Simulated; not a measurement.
## Monolayer Bi2Te3: surface electronic structure

Wanted: the bands by layer, the work function or ionisation potential, and valence spectra of monolayer Bi2Te3.

Program: an electronic-structure code. Level of theory: DFT, r2SCAN, plane-wave PAW, default files, scalar-relativistic, in the first sound run; inputs show where later runs differ. Results are calculated unless marked as measured.

### Step 1. Set-up

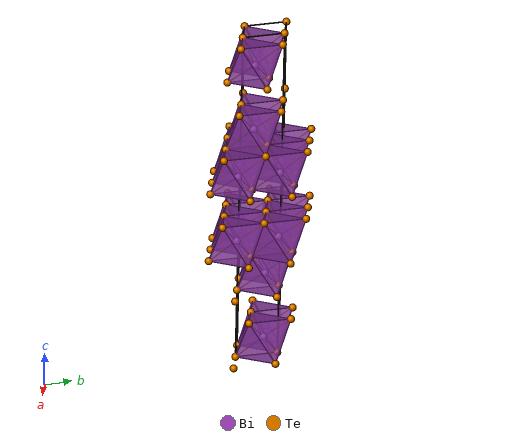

The cell as given, slightly off an axis (bismuth purple, tellurium orange). 2×1×1 cells are drawn. This picture shows the conventional cell, with its axes. Bonds to atoms that aren't drawn are left out. Some periodic images of atoms are drawn too.

### Step 2. The crystal that the slab is cut from

The crystal itself, as given and without relaxation, is the reference for what the surface changes.

Contents of input.yaml:

```yaml
crystal:
  lattice:
    - [2.193, 1.2661291403, 10.1656666667]
    - [-2.193, 1.2661291403, 10.1656666667]
    - [0.0, -2.5322582807, 10.1656666667]
  atoms:
    - { symbol: Bi, position: [0.6, 0.6, 0.6] }
    - { symbol: Bi, position: [0.4, 0.4, 0.4] }
    - { symbol: Te, position: [0.7905, 0.7905, 0.7905] }
    - { symbol: Te, position: [0.2095, 0.2095, 0.2095] }
    - { symbol: Te, position: [0.0, 0.0, 0.0] }
kpoints:
  mp_grid: { grid: [8, 8, 8] }
scf:
  occupations: { method: fermi_dirac, width: 0.02 }
  n_extra_bands: 12
hamiltonian:
  xc: r2scan
  pseudopotentials: { kind: paw }
output:
  forces: true
  stress: true
  efg: { contact_densities: true }
  dos:
    projected: true
    de: 0.05
    e_range: [-30, 12]
    nscf_kmesh: { grid: [10, 10, 10] }
```

The run is started by

```sh
$ dft run input.yaml --threads 4 --pin off --max-ram 12288MiB --backend cpu --events-out ev --progress --plain --runs-dir out
```

Numbers of over 12 decimals in the logs are rounded to 6 here.

Log:

```text
basis.fft_grid_basis auto: the FFT boxes are laid along the combinations [[1, 0, -1], [0, 1, -1], [0, 0, 1]] of the cell's own vectors, 4.386, 4.386 and 10.476 Å long. The dense box has 32×32×80 points. Along the cell's own vectors, as sized, it would have 80×80×80, 6.25 times as many. Of the 12 symmetry operations that the crystal satisfies within crystal.symmetry.tolerance (time reversal apart; of a slab, those tha [...]
scf.n_extra_bands = 12 over 39 filled bands (N_el = 78.0): the run solves 51 bands
Te, Bi: output.efg is read without spin–orbit coupling, which moves field gradients at and beside such atoms by some per cent and up to a factor of two; PAW files take it under magnetization.noncollinear and magnetization.spin_orbit
Engine: dft, x86_64-unknown-linux-gnu
Pseudopotentials: kind: paw
Pseudopotential: Bi, paw, valence charge 15, recommended cutoff 500 eV (meta_gga), Bi.paw
Pseudopotential: Te, paw, valence charge 16, recommended cutoff 500 eV (meta_gga), Te.paw
Functional definition: r2SCAN
  parameter k0 = 0.174
  parameter k1 = 0.065
  parameter a1 = 4.9479
  exchange = r2scan_x(k0 = k0, k1 = k1, a1 = a1)
  correlation = r2scan_c
Crystal: 5 atoms, lattice volume = 169.357 Å³
Basis set: ecut = 500 eV, 4261 PW (Γ), FFT grids on a1−a3, a2−a3, a3, exchange–correlation on 128×128×320 points (64 copies of the dense FFT grid, shifted against one another)
Bands: 51, of which v1, the nominal top of the filled ones, is band 39 counted from 1 (38 counted from 0)
Symmetry: 12 space group operations
Space group: R-3m (ITA 166), of the structure as read, at distance tolerance 5.5e-5 Å
k-points: 65 of 512
Non-local potential: Bi, projectors of the file, l = 0: 2, l = 1: 2, l = 2: 2, l = 3: 2
Non-local potential: Te, projectors of the file, l = 0: 2, l = 1: 2, l = 2: 2, l = 3: 2
PAW form: soft (Blöchl's): semilocal exchange-correlation on the pseudo side does not see the compensation charge
PAW frozen core: Bi, regenerated for the run's functional (the file was generated under x = pbe(κ = 0.804, μ = 0.219515), c = pbe(β = 0.066725))
PAW frozen core: Te, regenerated for the run's functional (the file was generated under x = pbe(κ = 0.804, μ = 0.219515), c = pbe(β = 0.066725))
PAW one-centre angular grid: Bi, 590 points (default); XC on 160 Gauss nodes
PAW one-centre angular grid: Te, 590 points (default); XC on 160 Gauss nodes
Initial density: superposition of atomic densities (neutral atoms: chi_scale 0, normalization atom), corrected by the library's trained network
Initial wavefunctions: pseudopotential atomic-orbital guess
Functional: x = r2scan, c = r2scan; τ floored in thin density (d = 2e-4 eV/Å³)
SCF iter   1: F=—  HF=-45807.834219 eV  |F-HF|=—  |Δ(HF+E_count)|=         —  Δρ=3.23e-3  dr2=2.36e-2  dr2_τ=4.98e-3  ethr=1.77e-3  ⟨swp⟩=8.9  Hψ=15930  notcnv=0  defer=48
preconditioner: auto → Resta (q_TF=auto, 2.398 Å⁻¹)  ε∞=3.1  [insulator: Δε(μ)=0.518 eV  Ē_g=10.366 eV  σ=0.020 eV  W_gap=1.00  n_scr=42 (ndim 8)  ℏωp=15.1 eV  f_vac=0.014  D(μ)=0.00/eV (n_scr^D=0)  ε∞_Penn≈3.1]
SCF iter   2: F=—  HF=-45807.850737 eV  |F-HF|=—  |Δ(HF+E_count)|=   1.65e-2  Δρ=1.82e-3  dr2=6.74e-3  dr2_τ=1.66e-4  ethr=3.03e-5  ⟨swp⟩=3.1  Hψ=5598  notcnv=0  defer=312
SCF iter   3: F=—  HF=-45807.851705 eV  |F-HF|=—  |Δ(HF+E_count)|=   9.68e-4  Δρ=9.36e-4  dr2=3.14e-3  dr2_τ=3.71e-5  ethr=8.65e-6  ⟨swp⟩=3.3  Hψ=6032  notcnv=0  defer=312
SCF iter   4: F=—  HF=-45807.851915 eV  |F-HF|=—  |Δ(HF+E_count)|=   2.10e-4  Δρ=2.11e-4  dr2=8.10e-5  dr2_τ=4.22e-6  ethr=4.02e-6  ⟨swp⟩=2.0  Hψ=3562  notcnv=0  defer=312
SCF iter   5: F=—  HF=-45807.851980 eV  |F-HF|=—  |Δ(HF+E_count)|=   6.47e-5  Δρ=6.54e-5  dr2=6.84e-6  dr2_τ=2.23e-7  ethr=1.04e-7  ⟨swp⟩=2.0  Hψ=3993  notcnv=0  defer=312
SCF iter   6: F=—  HF=-45807.851984 eV  |F-HF|=—  |Δ(HF+E_count)|=   3.96e-6  Δρ=1.47e-5  dr2=5.82e-7  dr2_τ=1.10e-8  ethr=8.77e-9  ⟨swp⟩=3.0  Hψ=5472  notcnv=0  defer=312
SCF iter   7: F=-45807.851984 eV  HF=-45807.851984 eV  |F-HF|=1.70e-9  |Δ(HF+E_count)|=   1.86e-7  Δρ=4.34e-6  dr2=3.37e-8  dr2_τ=6.17e-10  ethr=1.28e-10  ⟨swp⟩=13.8  Hψ=18037  notcnv=0
SCF 1 converged in 7 iterations: F = -45807.851984 eV  dr2 = 3.37e-8
  greatest PAW one-centre occupation: 0.997 electrons in one spin orbital (limit 2), on the Te atom at site 3 (counted from 0), in its partial waves of l = 2
NSCF: frozen V_eff on 116 k-points
SCF converged after 7 iterations
Free energy (F): -45807.851984 eV
Harris-Foulkes:  -45807.851984 eV  (|F-HF|=1.70e-9)
Internal energy: -45807.851984 eV  (E = F + TS)
E sigma→0 (E₀):  -45807.851984 eV
Fermi energy:    9.486714 eV
--- Per-component energies (eV) ---
  E_band       = -1049.859611
  E_kinetic    = 1141.341697
  E_local      = -6866.581497  (includes V_loc(G=0)·N_el)
  E_nonlocal   = 194.248151
  E_hartree    = 3426.574350
  E_xc         = -628.111405
  E_vxc        = -648.682494  (∫ρ·V_xc dr)
  E_paw        = -35435.904605  (= ΣΔE_a)
  E_vpaw       = -1765.212825  (= ΣTr[D̂ρ^β])
  E_aug_tail   = -0.000664  (compensation charges beyond the density's cutoff)
  E_vtau       = 41.881503  (kinetic-family band-sum trace: ∫τ·v_τ [+ j·A + Jᵃ·Aᵃ] dr)
  E_ewald      = -7642.023672
  E_core_change = 2.605661  (= ΣΔE_core)
  E_smearing   = -0.000000  (= −TS)
  E_closure    = 0.000000  (closes the sum)
  Σ components = -45807.851984   (vs F -45807.851984, Δ=0.00e0)
--- Forces (eV/Å), atoms counted from 1 ---
  atom   1  Bi     0.00000000     0.00000000    -0.13585544
  atom   2  Bi     0.00000000    -0.00000000     0.13585544
  atom   3  Te     0.00000000     0.00000000    -0.29255821
  atom   4  Te    -0.00000000    -0.00000000     0.29255821
  atom   5  Te    -0.00000000     0.00000000    -0.00000000
  max |Σ_I F_I| component: 5.55e-17 eV/Å
--- Stress (GPa, compression-positive) ---
        1.305385       0.000000      -0.000000
        0.000000       1.305385       0.000000
       -0.000000       0.000000       1.249527
  P = ⅓ Tr σ = 1.2868 GPa (12.868 kbar)
--- PAW observables at the nuclei: V_zz in 10²¹ V/m², potentials from the cell's mean, atoms counted from 1 ---
  atom   1  Bi V_zz =    +3.238822   η = 0.0000   by run symmetry: allowed
            electrostatic potential = -17828.966616 V   contact ρ = 17899049.654945 e/Å³
  atom   2  Bi V_zz =    +3.238822   η = 0.0000   by run symmetry: allowed
            electrostatic potential = -17828.966616 V   contact ρ = 17899049.654945 e/Å³
  atom   3  Te V_zz =    -0.685274   η = 0.0000   by run symmetry: allowed
            electrostatic potential = -8648.861899 V   contact ρ = 1467844.987888 e/Å³
  atom   4  Te V_zz =    -0.685274   η = 0.0000   by run symmetry: allowed
            electrostatic potential = -8648.861899 V   contact ρ = 1467844.987888 e/Å³
  atom   5  Te V_zz =   +10.023916   η = 0.0000   by run symmetry: allowed
            electrostatic potential = -8649.056994 V   contact ρ = 1467825.485123 e/Å³
--- Band table (eV; the first three rows and the last of 65) ---
  k-point 0: bands = [... 35 lower, 7.3470, 8.2163, 8.2163, 9.2275, 9.7457, 9.9154, 9.9154, 11.3633, ... 8 higher]
  k-point 1: bands = [... 35 lower, 7.8119, 7.9372, 8.2779, 8.3573, 10.5353, 10.5454, 10.7377, 11.2457, ... 8 higher]
  k-point 2: bands = [... 35 lower, 7.1384, 8.0907, 8.2629, 8.5557, 10.4016, 10.7614, 10.7869, 11.8702, ... 8 higher]
  k-point 64: bands = [... 35 lower, 7.6781, 7.9159, 7.9159, 8.8280, 10.2156, 10.4049, 10.4049, 10.9516, ... 8 higher]
```

Wall time 29 s (4 threads of AMD EPYC 9R14 (Zen 4), shared host); peak memory 1.3 GiB; 95 s of CPU time.

This step gave:

```
free energy                                    : -45807.8520 eV
Fermi energy                                   : 9.487 eV
symmetry operations                            : 12
pressure                                       : 1.287 GPa
gap on the k-mesh                              : 0.5182 eV
zero of energy                                 : valence-band maximum
share of occupied states in no projected shell : 0.0038 of the occupied states in the window
```

The DOS has structure finer than the step of the table below, so its rows give means over 2.5 eV, whole bins alone (the curve runs from -25.6 to 6.38 eV). Peaks (eV: height): total -24.12: 200; Te 5p -3.52: 3.19, -3.02: 3.26, -1.72: 3.55, -1.12: 4.54; Bi 6p -3.52: 1.75, 1.18: 3.85, 2.98: 2.00, 3.48: 1.88; Te 5s -11.32: 4.52, -10.12: 1.75; Bi 6s -12.12: 1.67, -10.12: 1.35, -0.82: 0.345.

DOS against E, zero at the valence-band maximum; means over each step; values in states/eV/cell:

| E (eV) | total | Te 5p | Bi 6p | Te 5s | Bi 6s | Bi 5d |
| --- | --- | --- | --- | --- | --- | --- |
| -17.5 | 0 | 0 | 0 | 0 | 0 | 0 |
| -15.0 | 0.0286 | 9.2e-4 | 5.6e-4 | 0.0133 | 0.0138 | 0 |
| -12.5 | 2.03 | 0.116 | 0.149 | 0.970 | 0.791 | 0.00117 |
| -10.0 | 1.86 | 0.0919 | 0.115 | 1.08 | 0.575 | 0.00154 |
| -7.5 | 0.0790 | 0.00330 | 0.00161 | 0.0421 | 0.0319 | 0 |
| -5.0 | 1.76 | 1.06 | 0.652 | 0.0309 | 0.0116 | 7.6e-4 |
| -2.5 | 4.07 | 2.78 | 1.08 | 0.0989 | 0.0748 | 0.00310 |
| 0.0 | 1.98 | 1.31 | 0.481 | 0.0595 | 0.0772 | 0.00146 |
| 2.5 | 3.54 | 1.34 | 1.79 | 0.0857 | 0.0178 | 5.9e-4 |
| 5.0 | 2.59 | 0.386 | 0.394 | 0.00996 | 0.00177 | 0 |

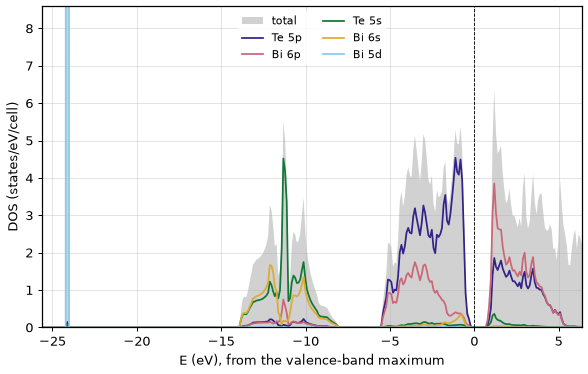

DOS, plotted against E. The peaks of deep states run off the scale.

Simulated valence spectra by photon energy, shown to 13 eV, since a deeper line would dwarf them at some energies; the 100 % can be that line's tail at the edge; this run's widths, added to any smearing of the DOS itself: Gaussian 0.1 eV, Lorentzian 0.05 eV plus 0.03 an eV of depth. Intensity against binding energy, zero at the valence-band maximum; values in % of the maximum within 13 eV:

| binding energy (eV) | 21.2 eV | 60 eV | 1486.7 eV | 8047.8 eV |
| --- | --- | --- | --- | --- |
| 0 | 2.25 | 5.78 | 2.80 | 1.97 |
| 2 | 74.1 | 65.0 | 69.7 | 51.5 |
| 4 | 79.6 | 75.5 | 68.8 | 54.7 |
| 6 | 2.23 | 9.59 | 3.34 | 2.72 |
| 8 | 0.863 | 12.2 | 5.13 | 5.42 |
| 10 | 9.33 | 55.1 | 56.9 | 69.5 |
| 12 | - | 58.1 | 60.1 | 75.1 |

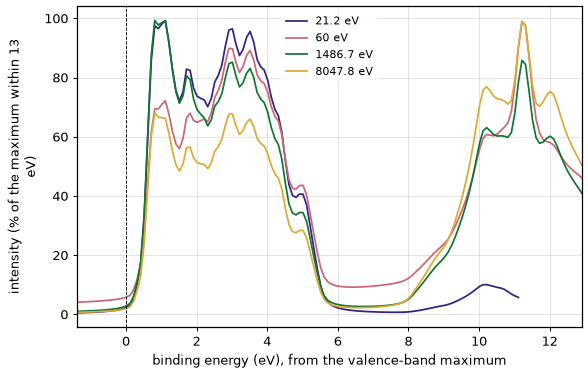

Intensity, plotted against binding energy.

The spectra weight each projected shell by its atomic cross section (Dirac–Hartree–Slater) and angular factor, for linear light with the analyser at 10° from the polarisation. Broadening, on top of any smearing of the DOS itself: a Gaussian of 0.1 eV and a Lorentzian of 0.05 eV plus 0.03 times the binding energy (full widths), Fermi edge at 77 K. Curves are cut 10 eV under the photon energy, above any shell that the free atom's threshold puts out of reach, or at the lower edge of the window: 11.2 eV at 21.2 eV, 25.6 eV at 60 eV, 25.6 eV at 1486.7 eV and 25.6 eV at 8047.8 eV. Dipole terms alone, which is rough above 3 keV; no background, satellites or final-state effects.

Share of each shell in the spectrum's area (%), by photon energy:

| shell | 21.2 eV | 60 eV | 1486.7 eV | 8047.8 eV |
| --- | --- | --- | --- | --- |
| Bi 6s | 2.4 | 0.1 | 2.7 | 7.0 |
| Bi 6p | 27.3 | 0.8 | 2.1 | 5.0 |
| Bi 5d | 0.0 | 97.4 | 79.5 | 67.6 |
| Te 5s | 0.2 | 0.9 | 6.1 | 11.3 |
| Te 5p | 70.0 | 0.8 | 9.6 | 9.1 |

### Step 3. Relaxation

System of this step: Bi2Te3. The cell holds 5 atoms: 3 Te and 2 Bi. Cell: a = 4.386 Å, b = 4.386 Å, c = 22.553 Å, α = 90.0°, β = 90.0°, γ = 120.0°. It derives from Bi2Te3. How the cell was made: sheets cut from a layered crystal; 1 sheet. Regions: L1, 1 atom (1 Te); L2, 1 atom (1 Bi); L3, 1 atom (1 Te); rest, 2 atoms (1 Bi and 1 Te). Vacuum lies along c.

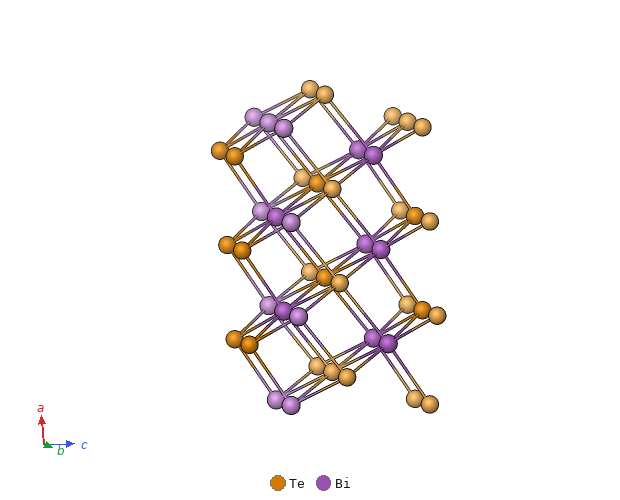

The cell of this step (tellurium orange, bismuth purple). 2×1×1 cells are drawn. Some periodic images of atoms are drawn too.

Levels and vacuum steps follow bond lengths, so the atoms are relaxed first. A dispersion term is on.

Contents of input.yaml:

```yaml
crystal:
  lattice:
    - [4.386, 0.0, 0.0]
    - [-2.193, 3.798387421, 0.0]
    - [0.0, 0.0, 22.5530903334]
  atoms:
    - { symbol: Te, position: [0.333333333, 0.666666667, 0.667451339] }
    - { symbol: Bi, position: [0.0, 0.0, 0.590148769] }
    - { symbol: Te, position: [0.666666667, 0.333333333, 0.5] }
    - { symbol: Bi, position: [0.333333333, 0.666666667, 0.409851231] }
    - { symbol: Te, position: [0.0, 0.0, 0.332548661] }
kpoints:
  mp_grid: { grid: [6, 6, 1] }
scf:
  occupations: { method: fermi_dirac, width: 0.02 }
  n_extra_bands: 8
hamiltonian:
  xc: r2scan
  pseudopotentials: { kind: paw }
  dispersion: d3bj
output:
  forces: true
  write_potential: true
  volumetric_format: []
relax:
  f_tol: 0.03
  max_steps: 45
```

Log:

```text
Warning: the engine holds no damping parameters fitted to this dispersion correction and functional, so the run takes those fitted to r2scan beside the three-body term, which d3bj leaves out (hamiltonian.dispersion, under Limitations)
[...]
Crystal: 5 atoms, lattice volume = 375.728 Å³
Basis set: ecut = 500 eV, 9413 PW (Γ), exchange–correlation on 128×128×720 points (64 copies of the dense FFT grid, shifted against one another)
Bands: 47, of which v1, the nominal top of the filled ones, is band 39 counted from 1 (38 counted from 0)
Symmetry: 12 space group operations
[...]
k-points: 7 of 36
[...]
SCF iter   1: F=—  HF=-45808.595148 eV  |F-HF|=—  |Δ(HF+E_count)|=         —  Δρ=2.49e-3  dr2=1.37e-1  dr2_τ=6.02e-3  ethr=1.77e-3  ⟨swp⟩=10.3  Hψ=1613  notcnv=0  defer=1
[...]
SCF iter   6: F=-45808.603016 eV  HF=-45808.603015 eV  |F-HF|=3.64e-7  |Δ(HF+E_count)|=   9.12e-6  Δρ=1.34e-5  dr2=9.04e-7  dr2_τ=2.55e-8  ethr=1.52e-8  ⟨swp⟩=11.0  Hψ=2794  notcnv=0
SCF 1 converged in 6 iterations: F = -45808.603016 eV  dr2 = 9.04e-7
[...]
relax step   1: F+E_penalty+E_count = -45808.60301556 eV  Δ(F+E_penalty+E_count) = +0.000e0 eV  max|allowed force component| = 2.296e-1 eV/Å  Δτ_max = 0.0000 Å  (6 SCF iters, dr2 threshold 2.25e-5 eV, accepted)
[...]
iter 1 solved again at ethr=3.27e-5 eV; its pass at ethr=3.10e-3 eV (dr2=2.55e-2 eV) is discarded
[...]
SCF iter   6: F=-45808.602144 eV  HF=-45808.602144 eV  |F-HF|=4.40e-8  |Δ(HF+E_count)|=   5.48e-6  Δρ=2.01e-5  dr2=2.17e-6  dr2_τ=2.19e-8  ethr=4.22e-9  ⟨swp⟩=10.3  Hψ=2742  notcnv=0
SCF 2 converged in 6 iterations: F = -45808.602144 eV  dr2 = 2.17e-6
relax step   2: F+E_penalty+E_count = -45808.60214371 eV  Δ(F+E_penalty+E_count) = +8.719e-4 eV  max|allowed force component| = 2.409e-1 eV/Å  Δτ_max = 0.0383 Å  (6 SCF iters, dr2 threshold 3.29e-6 eV, rejected (line search))
SCF iter   1: F=—  HF=-45808.597183 eV  |F-HF|=—  |Δ(HF+E_count)|=         —  Δρ=5.18e-4  dr2=6.28e-3  dr2_τ=1.75e-2  ethr=9.51e-5  ⟨swp⟩=4.0  Hψ=661  notcnv=0  defer=11
[...]
SCF iter   7: F=-45808.609456 eV  HF=-45808.609456 eV  |F-HF|=6.83e-9  |Δ(HF+E_count)|=   2.29e-7  Δρ=1.63e-6  dr2=2.13e-8  dr2_τ=4.72e-10  ethr=1.28e-10  ⟨swp⟩=11.0  Hψ=2463  notcnv=0
SCF 3 converged in 7 iterations: F = -45808.609456 eV  dr2 = 2.13e-8
relax step   3: F+E_penalty+E_count = -45808.60945613 eV  Δ(F+E_penalty+E_count) = -6.441e-3 eV  max|allowed force component| = 6.019e-3 eV/Å  Δτ_max = 0.0160 Å  (7 SCF iters, accepted)
NSCF: frozen V_eff on 7 k-points
the band table was solved once a step of the walk had ended and its energy, with any forces and stress, was formed, with the checks that follow a solve (1774 applications of the Hamiltonian). They found nothing against the state; the energy, forces and stress were not computed again (output.eigenvalues in the input reference)
[...]
SCF iter   2: F=-45808.609456 eV  HF=-45808.609456 eV  |F-HF|=4.37e-9  |Δ(HF+E_count)|=  6.26e-10  Δρ=5.32e-7  dr2=3.18e-9  dr2_τ=7.87e-11  ethr=2.72e-11  ⟨swp⟩=9.0  Hψ=2017  notcnv=0
SCF 4 converged in 2 iterations: F = -45808.609456 eV  dr2 = 3.18e-9
[...]
WARN: The output density's exchange-correlation potential varies sharply where the density is thin. Do not read a vacuum level from v_tot or v_xc, or from such a field of the output density. On a cell that repeats whose density bears no net charge and no dipole along the vacuum's axis use v_es (v_loc + v_h of the components); under efield.dipole_correction with no amplitude use v_es + v_field, which holds any externa [...]
SCF converged after 2 iterations
Free energy (F): -45808.609456 eV
[...]
Internal energy: -45808.609456 eV  (E = F + TS)
E sigma→0 (E₀):  -45808.609456 eV
Fermi energy:    1.383022 eV
[...]
--- Forces (eV/Å), atoms counted from 1 ---
  atom   1  Te    -0.00000000     0.00000000    -0.00604998
  atom   2  Bi    -0.00000000    -0.00000000     0.00513761
  atom   3  Te    -0.00000000    -0.00000000     0.00000000
  atom   4  Bi     0.00000000     0.00000000    -0.00513761
  atom   5  Te     0.00000000    -0.00000000     0.00604998
  max |Σ_I F_I| component: 3.47e-18 eV/Å
--- Band table (eV; the first three rows and the last of 7) ---
  k-point 0: bands = [... 35 lower, -0.0450, 0.3171, 0.3639, 0.3639, 2.0258, 2.4562, 2.4562, 3.3959, ... 4 higher]
  k-point 1: bands = [... 35 lower, -0.5492, 0.3760, 0.4178, 0.7044, 2.4292, 2.8220, 2.9802, 3.7423, ... 4 higher]
  k-point 2: bands = [... 35 lower, -0.8547, -0.2378, 0.2555, 0.3415, 2.5635, 3.1556, 3.3849, 4.2579, ... 4 higher]
  k-point 6: bands = [... 35 lower, -1.5958, -0.4413, 0.3186, 0.3186, 2.9731, 3.5787, 3.5787, 4.9002, ... 4 higher]
--- Relaxed structure (3 steps of the walk, 2 accepted, 0 SCFs on fresh bases) ---
  F+E_penalty+E_count = -45808.60945613 eV   max|allowed force component| = 6.019e-3 eV/Å
  atoms:
    - { symbol: Te, position: [0.333333, 0.666667, 0.666743] }
    - { symbol: Bi, position: [-4.2558549260926384e-17, -1.7023419709540433e-17, 0.590782] }
    - { symbol: Te, position: [0.666667, 0.333333, 0.5] }
    - { symbol: Bi, position: [0.333333, 0.666667, 0.409218] }
    - { symbol: Te, position: [-4.2558549260926384e-17, -1.7023419709540433e-17, 0.333257] }
```

Wall time 17 s (4 threads); peak memory 1.6 GiB; 53 s of CPU time.

Relaxation path:

| step | energy less that of the first step (eV) | largest force component (eV/Å) |
| --- | --- | --- |
| 1 | 0.0000 | 0.2296 |
| 2 | 0.0009 | 0.2409 |
| 3 | -0.0064 | 0.0060 |

Relaxation step 2 was tried and not accepted.

Forces are held to the 12 operations that the run works with; a distortion that breaks them can't arise in this run.

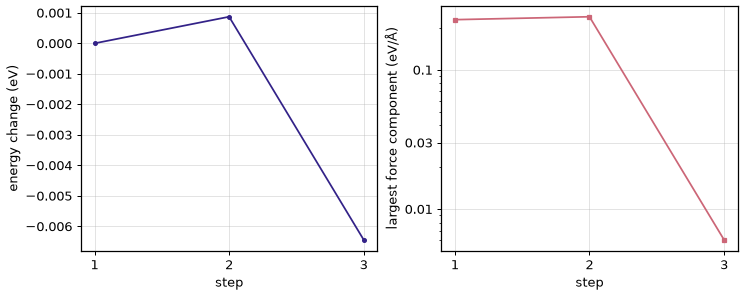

Energy and largest force along the relaxation.

The atoms that moved most (Å):

| atom | dx | dy | dz | length |
| --- | --- | --- | --- | --- |
| Te1 | 0.000 | 0.000 | -0.016 | 0.016 |
| Te5 | 0.000 | 0.000 | 0.016 | 0.016 |
| Bi4 | 0.000 | 0.000 | -0.014 | 0.014 |
| Bi2 | 0.000 | 0.000 | 0.014 | 0.014 |

The relaxed structure:

```cif
data_structure
_symmetry_space_group_name_H-M 'P 1'
_symmetry_Int_Tables_number 1
_cell_length_a 4.3860
_cell_length_b 4.3860
_cell_length_c 22.5531
_cell_angle_alpha 90.000
_cell_angle_beta 90.000
_cell_angle_gamma 120.000
_cell_volume 375.73
loop_
_atom_site_label
_atom_site_type_symbol
_atom_site_fract_x
_atom_site_fract_y
_atom_site_fract_z
_atom_site_occupancy
Te1 Te 0.33333 0.66667 0.66674 1
Bi2 Bi 0.00000 0.00000 0.59078 1
Te3 Te 0.66667 0.33333 0.50000 1
Bi4 Bi 0.33333 0.66667 0.40922 1
Te5 Te 0.00000 0.00000 0.33326 1
```

Numbers from this step:

```
free energy                                                         : -45808.6095 eV
Fermi energy                                                        : 1.383 eV
gap on the k-mesh                                                   : 1.321 eV
ionisation potential, upper face                                    : 5.667 eV
upper vacuum level less the lowest empty level (Kohn–Sham affinity) : 4.346 eV
ionisation potential, lower face                                    : 5.667 eV
```

The relaxation ends 1.3 meV an atom lower, with a largest force component of 0.0060 eV/Å.

[end of part 1 of 3]

[Logs are printed without paths, hosts, clocks, repeated set-up lines and the standing remarks that a program may print on its own settings, such as how far it seeks lower states.]

[Hosts, paths, dates, database ids (printed as entryN), source tags and the programs' standing remarks are cut or masked in the printed files.]

[Maps of the electrostatic potential energy from the program leave out the sawtooth potential of an applied field or a dipole correction, so their vacuum need not be flat; work functions include it.]
